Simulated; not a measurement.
# HfO₂: what the fields show

The calculation's input:

```
crystal:
  lattice:
    - [0.0, 2.5575, 2.5575]
    - [2.5575, 0.0, 2.5575]
    - [2.5575, 2.5575, 0.0]
  atoms:
    - { symbol: Hf, position: [0.0, 0.0, 0.0] }
    - { symbol: O, position: [0.75, 0.75, 0.75] }
    - { symbol: O, position: [0.25, 0.25, 0.25] }
hamiltonian:
  xc: pbe
  pseudopotentials: { kind: paw }
kpoints:
  mp_grid: { grid: [9, 9, 9] }
scf:
  occupations: { method: gaussian, width: 0.022 }
output:
  forces: true
  stress: true
  eigenvalues: true
  write_density: true
  write_potential: true
  elf: true
  volumetric_format: npy
```

Command:

```sh
dft run input.yaml --threads 2 --pin off --max-ram 5632MiB --backend cpu --events-out ev --progress --plain --runs-dir out
```

Below, planes, directions and counts refer to the conventional cell (a = 5.12 Å, b = 5.12 Å, c = 5.12 Å, α = 90.00°, β = 90.00°, γ = 90.00°).

Space group Fm-3m; computed pressure about −2 GPa in this cell.

Level of theory: Kohn-Sham DFT of a periodic cell, PBE, built-in PAW.

In a PAW calculation such maps are meaningful between the atoms, not at the nuclei.

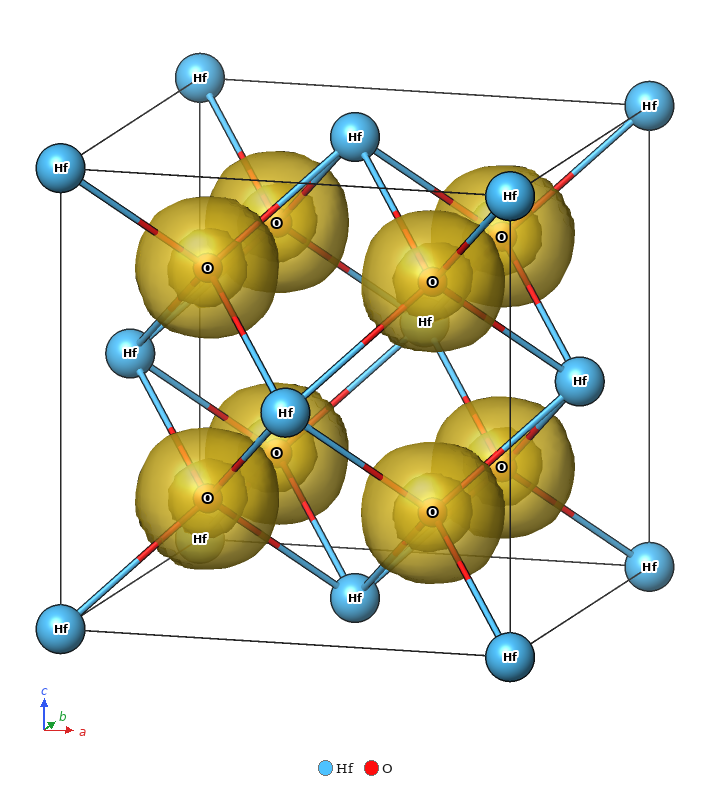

Figure 1. Isosurface of the ELF at 0.75 (yellow), seen slightly off an axis. Only the valence region is drawn (cores and ρ < 0.01 e/Å³ removed). Sticks mark near contacts.

Q: Where are the electrons localised?

A: At this value the surface marks out eight regions wrapped around O (the valence shell of each), counted in one cell of 12 atoms. Any copies at cell faces, edges or corners count once. Along the contacts the grid gives the following. Hf–O (2.21 Å): the ELF peaks at about 0.85 in the valence shell of O, 0.6 Å from its nucleus, and drops to about 0.15 between the two atoms (no shared electron pair shows on this line).

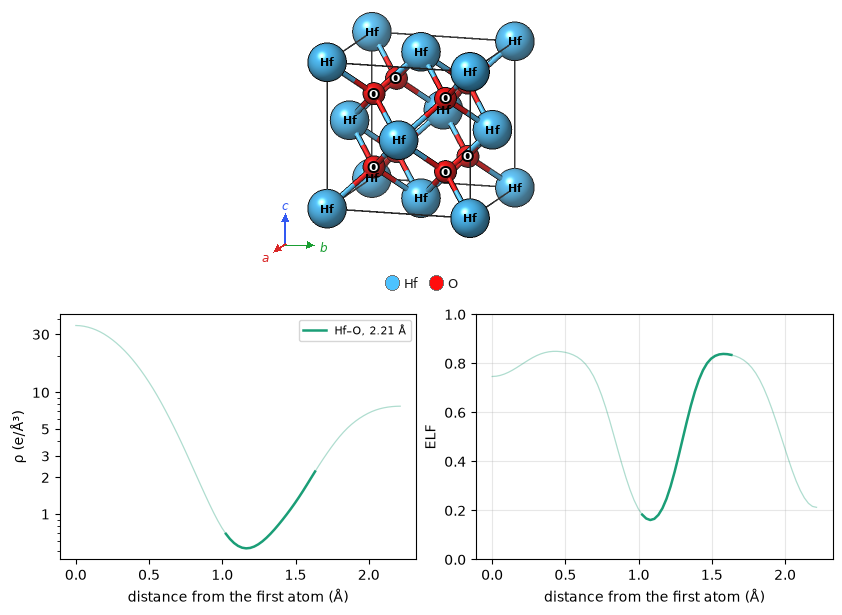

Figure 2. Valence pseudo-density and ELF along straight lines between neighbouring atoms. Thin, pale parts lie inside the atomic spheres. The structure is drawn too.

Q: What can be read from the curves?

A: Hf–O (2.21 Å): ρ is about 0.55 e/Å³ halfway; the ELF peaks at about 0.85 in the valence shell of O, 0.6 Å from its nucleus, and drops to about 0.15 between the two atoms: no shared electron pair shows on this line.

Q: Does the calculation make it a metal, or give it a gap?

A: It is gapped, with a Kohn–Sham gap of 3.8 eV on the k-point mesh (the band edges may lie off the mesh, which would make the gap smaller).

Time and hardware: the PBE single point behind this (3 atoms in its input) needed 0.92 s of wall time on 2 threads of Intel Xeon Platinum 8375C (Ice Lake), with a peak memory of 0.38 GiB. The host was shared with other jobs. The program was a development build.
